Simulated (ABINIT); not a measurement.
**Run report: LiMoN₂, positron calculation (part 1 of 2)**

The run: positron calculation of LiMoN₂ (R3m, 4 atoms in the cell). Method and program: Kohn-Sham DFT of a periodic cell, PBE, JTH PAW PBE v2.0, no spin polarisation (ABINIT 10.8.3).

The structure derives from a Materials Project entry. The geometry was changed: volume scaled by 1.04.

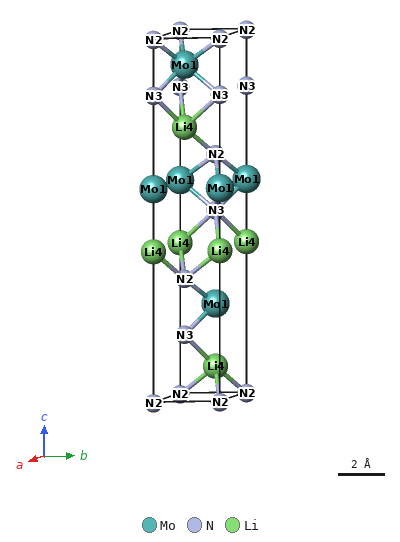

The structure (ball-and-stick view of the cell 3 times as large as that of the calculation, set on its symmetry axes, seen slightly off an axis; atoms are numbered from 1 in the order of the input).

Input:
```
# Datasets
ndtset 2

# Pseudopotentials
pp_dirpath "./"
pseudos "Mo.GGA_PBE-JTH.xml, N.GGA_PBE-JTH.xml, Li.GGA_PBE-JTH.xml"

# Structure
acell 3*1.0
rprim
     2.7679100304     1.5980536011    10.1454210616
    -2.7679100304     1.5980536011    10.1454210616
     0.0000000000    -3.1961072022    10.1454210616
ntypat 3
znucl 42 7 3
natom 4
typat 1 2 2 3
chkprim 0
chksymtnons 0
tolsym 1.0e-6
xred
   0.5859232300   0.5859232300   0.5859232300
   0.9965540800   0.9965540800   0.9965540800
   0.8426250200   0.8426250200   0.8426250200
   0.4135966700   0.4135966700   0.4135966700

# Plane-wave basis
ecut 26.0
pawecutdg 48.0

# Exchange and correlation
ixc 11

# SCF cycle
nstep 80

# Output
iomode 3
prteig 0
prtebands 0
prtwf 0

# Dataset 1: electrons
kptopt1 1
ngkpt1 8 8 8
nshiftk1 1
shiftk1 0.0 0.0 0.0
nband1 18
occopt1 3
tsmear1 0.00183747
tolvrs1 1.0e-10
prtden1 1

# Dataset 2: positron in the electrons' density
positron2 1
ixcpositron2 3
getden2 1
kptopt2 0
nkpt2 1
kpt2 0.0 0.0 0.0
nband2 1
occopt2 2
occ2 1.0
posocc2 1.0
toldfe2 1.0e-7
nline2 10
nnsclo2 2
optforces2 0
optstress2 0
prtden2 0
```

Run on 1 thread of Arm Neoverse V1, 24 GiB of memory available, shared host.

Run as:
```bash
abinit run.abi > log 2>&1
```

Log:
```
.Version 10.8.3 of ABINIT
 DATASET    1 : space group R3 m (#160); Bravais hR (rhombohedral)
================================================================================
 Values of the parameters that define the memory need for DATASET  1.
     intxc =       0    ionmov =       0      iscf =      17    lmnmax =      18
     lnmax =       6     mgfft =      50  mpssoang =       3    mqgrid =    3001
     natom =       4  nloc_mem =       2    nspden =       1   nspinor =       1
    nsppol =       1      nsym =       6    n1xccc =       1    ntypat =       3
    occopt =       3   xclevel =       2
       mpw =        1720          nfft =      125000          nkpt =          65
 PAW method is used; the additional fine FFT grid is defined by:
   mgfftf=        72    nfftf =    373248
================================================================================
================================================================================

 DATASET    2 : space group R3 m (#160); Bravais hR (rhombohedral)
================================================================================
 Values of the parameters that define the memory need for DATASET  2.
     intxc =       0    ionmov =       0      iscf =      17    lmnmax =      18
     lnmax =       6     mgfft =      50  mpssoang =       3    mqgrid =    3001
     natom =       4  nloc_mem =       2    nspden =       1   nspinor =       1
    nsppol =       1      nsym =       6    n1xccc =       1    ntypat =       3
    occopt =       2   xclevel =       2
       mpw =         855          nfft =      125000          nkpt =           1
 PAW method is used; the additional fine FFT grid is defined by:
   mgfftf=        72    nfftf =    373248
================================================================================
================================================================================

--------------------------------------------------------------------------------
------------- Echo of variables that govern the present computation ------------
--------------------------------------------------------------------------------
 -outvars: echo values of preprocessed input variables --------
            acell      1.0000000000E+00  1.0000000000E+00  1.0000000000E+00 Bohr
              amu      9.59400000E+01  1.40067400E+01  6.94100000E+00
          chkprim           0
      chksymtnons           0
             ecut      2.60000000E+01 Hartree
           getden1          0
           getden2          1
                       outvar_i_n : Printing only first  50 k-points.
              ixc          11
      ixcpositron1          1
      ixcpositron2          3
           jdtset        1    2
                       outvar_i_n : Printing only first  50 k-points.
           kptopt1          1
           kptopt2          0
         kptrlatt        8    0    0      0    8    0      0    0    8
          kptrlen1     4.42865605E+01
          kptrlen2     3.00000000E+01
            natom           4
            nband1         18
            nband2          1
           ndtset           2
            ngfft          50      50      50
          ngfftdg          72      72      72
             nkpt1         65
             nkpt2          1
            nline1          4
            nline2         10
           nnsclo1          0
           nnsclo2          2
            nstep          80
             nsym           6
           ntypat           3
                       prtocc : prtvol=0, do not print more k-points.
           occopt1          3
           occopt2          2
        optforces1          2
        optforces2          0
        optstress1          1
        optstress2          0
        pawecutdg      4.80000000E+01 Hartree
         positron1          0
         positron2          1
           prtden1          1
           prtden2          0
        prtebands           0
           prteig           0
            prtwf           0
            rprim      2.7679100304E+00  1.5980536011E+00  1.0145421062E+01
                      -2.7679100304E+00  1.5980536011E+00  1.0145421062E+01
                       0.0000000000E+00 -3.1961072022E+00  1.0145421062E+01
           shiftk1     0.00000000E+00  0.00000000E+00  0.00000000E+00
           shiftk2     5.00000000E-01  5.00000000E-01  5.00000000E-01
          spgroup         160
           toldfe1     0.00000000E+00 Hartree
           toldfe2     1.00000000E-07 Hartree
           tolsym      1.00000000E-06
           tolvrs1     1.00000000E-10
           tolvrs2     0.00000000E+00
           tsmear1     1.83747000E-03 Hartree
           tsmear2     1.00000000E-02 Hartree
            typat      1  2  2  3
           useylm           1
                       outvars : Printing only first  50 k-points.
           xangst     -6.9611675801E-18  5.4195944828E-17  9.4369831638E+00
                       1.5251097750E-17 -2.9385599775E-16  1.6050676255E+01
                       2.3249087722E-16  1.1082080557E-16  1.3571467592E+01
                      -4.9696229608E-18 -1.4764459371E-16  6.6614611122E+00
            xcart     -1.3154700243E-17  1.0241549286E-16  1.7833313634E+01
                       2.8820397867E-17 -5.5530735621E-16  3.0331382257E+01
                       4.3934408472E-16  2.0942097158E-16  2.5646356875E+01
                      -9.3912263449E-18 -2.7900784609E-16  1.2588337100E+01
             xred      5.8592323000E-01  5.8592323000E-01  5.8592323000E-01
                       9.9655408000E-01  9.9655408000E-01  9.9655408000E-01
                       8.4262502000E-01  8.4262502000E-01  8.4262502000E-01
                       4.1359667000E-01  4.1359667000E-01  4.1359667000E-01
            znucl       42.00000    7.00000    3.00000

================================================================================

 chkinp: Checking input parameters for consistency, jdtset=   1.

 chkinp: Checking input parameters for consistency, jdtset=   2.

================================================================================
== DATASET  1 ==================================================================

--- !DatasetInfo
iteration_state: {dtset: 1, }
dimensions: {natom: 4, nkpt: 65, mband: 18, nsppol: 1, nspinor: 1, nspden: 1, mpw: 1720, }
cutoff_energies: {ecut:  26.0, pawecutdg:  48.0, }
electrons: {nelect:   2.70000000E+01, charge:   0.00000000E+00, occopt:   3.00000000E+00, tsmear:   1.83747000E-03, }
meta: {optdriver: 0, ionmov: 0, optcell: 0, iscf: 17, paral_kgb: 0, }
...

 Exchange-correlation functional for the present dataset will be:
  GGA: Perdew-Burke-Ernzerhof functional - ixc=11
  J.P.Perdew, K.Burke, M.Ernzerhof, PRL 77, 3865 (1996)

 Real(R)+Recip(G) space primitive vectors, cartesian coordinates (Bohr,Bohr^-1):
 R(1)=  2.7679100  1.5980536 10.1454211  G(1)=  0.1806417  0.1042935  0.0328555
 R(2)= -2.7679100  1.5980536 10.1454211  G(2)= -0.1806417  0.1042935  0.0328555
 R(3)=  0.0000000 -3.1961072 10.1454211  G(3)=  0.0000000 -0.2085871  0.0328555
 Unit cell volume ucvol=  2.6925553E+02 bohr^3
 Angles (23,13,12)=  3.01658241E+01  3.01658241E+01  3.01658241E+01 degrees

 Coarse grid specifications (used for wave-functions):

 getcut: wavevector=  0.0000  0.0000  0.0000  ngfft=  50  50  50
         ecut(hartree)=     26.000   => boxcut(ratio)=   2.04918

 Fine grid specifications (used for densities):

 getcut: wavevector=  0.0000  0.0000  0.0000  ngfft=  72  72  72
         ecut(hartree)=     48.000   => boxcut(ratio)=   2.17042

--- Pseudopotential description ------------------------------------------------
- pspini: atom type   1  psp file is ./Mo.GGA_PBE-JTH.xml
 Pseudopotential format is: paw10
 basis_size (lnmax)=  6 (lmn_size= 18), orbitals=   0   0   1   1   2   2
 Spheres core radius: rc_sph= 2.20740211
 Shapefunction is SIN type: shapef(r)=[sin(pi*r/rshp)/(pi*r/rshp)]**2
 Radius for shape functions =  1.91008465
 Compensation charge density is not taken into account in XC energy/potential

- pspini: atom type   2  psp file is ./N.GGA_PBE-JTH.xml
 Pseudopotential format is: paw10
 basis_size (lnmax)=  4 (lmn_size=  8), orbitals=   0   0   1   1
 Spheres core radius: rc_sph= 1.20497474
 Shapefunction is SIN type: shapef(r)=[sin(pi*r/rshp)/(pi*r/rshp)]**2
 Radius for shape functions =  1.00243812
 Compensation charge density is not taken into account in XC energy/potential

- pspini: atom type   3  psp file is ./Li.GGA_PBE-JTH.xml
 Pseudopotential format is: paw10
 basis_size (lnmax)=  5 (lmn_size=  9), orbitals=   0   0   0   1   1
 Spheres core radius: rc_sph= 1.60264751
 Shapefunction is BESSEL type: shapef(r,l)=aa(1,l)*jl(q(1,l)*r)+aa(2,l)*jl(q(2,l)*r)
 Radius for shape functions =  1.30023672
 Compensation charge density is not taken into account in XC energy/potential

   1.06965477E+03                                ecore*ucvol(ha*bohr**3)
--------------------------------------------------------------------------------

================================================================================

--- !BeginCycle
iteration_state: {dtset: 1, }
solver: {iscf: 17, nstep: 80, nline: 4, wfoptalg: 10, }
tolerances: {tolvrs: 1.00E-10, }
...

     iter   Etot(hartree)      deltaE(h)  residm     nres2
 ETOT  1  -96.001501899645    -9.600E+01 1.124E+00 3.058E+02
 ETOT  2  -96.593395232160    -5.919E-01 1.131E-01 2.983E+02
 ETOT  3  -96.502709431778     9.069E-02 1.093E-01 2.285E+01
 ETOT  4  -96.501574163927     1.135E-03 4.223E-02 1.083E+00
 ETOT  5  -96.502417995017    -8.438E-04 2.596E-02 9.117E-01
 ETOT  6  -96.502182989077     2.350E-04 1.135E-02 3.856E-02
 ETOT  7  -96.502178656818     4.332E-06 1.992E-03 1.108E-02
 ETOT  8  -96.502177544029     1.113E-06 4.755E-04 3.087E-03
 ETOT  9  -96.502176753834     7.902E-07 1.950E-04 2.661E-04
 ETOT 10  -96.502176712319     4.152E-08 5.076E-05 1.089E-04
 ETOT 11  -96.502176701001     1.132E-08 2.180E-05 8.869E-06
 ETOT 12  -96.502176702085    -1.085E-09 5.714E-06 2.746E-06
 ETOT 13  -96.502176701527     5.582E-10 2.504E-06 1.628E-07
 ETOT 14  -96.502176701559    -3.196E-11 6.553E-07 4.269E-08
 ETOT 15  -96.502176701563    -4.349E-12 2.907E-07 4.268E-09
 ETOT 16  -96.502176701561     2.174E-12 7.617E-08 4.610E-10
 ETOT 17  -96.502176701561     3.553E-13 3.402E-08 6.258E-11

 At SCF step   17       nres2   =  6.26E-11 < tolvrs=  1.00E-10 =>converged.

 Cartesian components of stress tensor (hartree/bohr^3)
  sigma(1 1)=  2.09057295E-04  sigma(3 2)=  0.00000000E+00
  sigma(2 2)=  2.09057295E-04  sigma(3 1)=  0.00000000E+00
  sigma(3 3)=  1.86450128E-04  sigma(2 1)=  0.00000000E+00

--- !ResultsGS
iteration_state: {dtset: 1, }
comment   : Summary of ground state results
lattice_vectors:
- [  2.7679100,   1.5980536,  10.1454211, ]
- [ -2.7679100,   1.5980536,  10.1454211, ]
- [  0.0000000,  -3.1961072,  10.1454211, ]
lattice_lengths: [  10.63695,   10.63695,   10.63695, ]
lattice_angles: [ 30.166,  30.166,  30.166, ] # degrees, (23, 13, 12)
lattice_volume:   2.6925553E+02
convergence: {deltae:  3.553E-13, res2:  6.258E-11, residm:  3.402E-08, diffor: null, }
etotal    :  -9.65021767E+01
entropy   :   0.00000000E+00
fermie    :   2.60577421E-01
cartesian_stress_tensor: # hartree/bohr^3
- [  2.09057295E-04,   0.00000000E+00,   0.00000000E+00, ]
- [  0.00000000E+00,   2.09057295E-04,   0.00000000E+00, ]
- [  0.00000000E+00,   0.00000000E+00,   1.86450128E-04, ]
pressure_GPa:  -5.9290E+00
xred      :
- [  5.8592E-01,   5.8592E-01,   5.8592E-01, Mo]
- [  9.9655E-01,   9.9655E-01,   9.9655E-01,  N]
- [  8.4263E-01,   8.4263E-01,   8.4263E-01,  N]
- [  4.1360E-01,   4.1360E-01,   4.1360E-01, Li]
cartesian_forces: # hartree/bohr
- [ -4.51765387E-19,   1.31388648E-18,   9.12675508E-05, ]
- [ -7.22264687E-20,   2.17978621E-18,  -9.59184345E-03, ]
- [  1.03238182E-18,  -4.86001533E-18,   9.64077752E-03, ]
- [ -5.08389961E-19,   1.36634264E-18,  -1.40201623E-04, ]
force_length_stats: {min:   9.12675508E-05, max:   9.64077752E-03, mean:   4.86602254E-03, }
...

 Integrated electronic density in atomic spheres:
 ------------------------------------------------
 Atom  Sphere_radius  Integrated_density
    1        2.20740         11.27484979
    2        1.20497          2.53391197
    3        1.20497          2.53171346
    4        1.60265          2.08280304

================================================================================

 ----iterations are completed or convergence reached----

 Mean square residual over all n,k,spin=   37.237E-12; max=  34.018E-09
 reduced coordinates (array xred) for    4 atoms
       0.585923230000      0.585923230000      0.585923230000
       0.996554080000      0.996554080000      0.996554080000
       0.842625020000      0.842625020000      0.842625020000
       0.413596670000      0.413596670000      0.413596670000
 rms dE/dt=  6.8993E-02; max dE/dt=  9.7650E-02; dE/dt below (all hartree)
    1      -0.000589075544     -0.000589075544     -0.000589075544
    2       0.097650162730      0.097650162730      0.097650162730
    3      -0.097472875118     -0.097472875118     -0.097472875118
    4       0.001759276685      0.001759276685      0.001759276685

 cartesian coordinates (angstrom) at end:
    1     -0.00000000000000     0.00000000000000     9.43698316379120
    2      0.00000000000000    -0.00000000000000    16.05067625457933
    3      0.00000000000000     0.00000000000000    13.57146759163179
    4     -0.00000000000000    -0.00000000000000     6.66146111221790

 cartesian forces (hartree/bohr) at end:
    1     -0.00000000000000     0.00000000000000     0.00009126755083
    2     -0.00000000000000     0.00000000000000    -0.00959184344847
    3      0.00000000000000    -0.00000000000000     0.00964077752041
    4     -0.00000000000000     0.00000000000000    -0.00014020162277
 frms,max,avg= 3.9261520E-03 9.6407775E-03   0.000E+00  0.000E+00 -3.320E-05 h/b
```

Run time: the ABINIT run behind this (4 atoms in its input) took 4 min on one thread of Arm Neoverse V1. The machine was shared with other jobs.
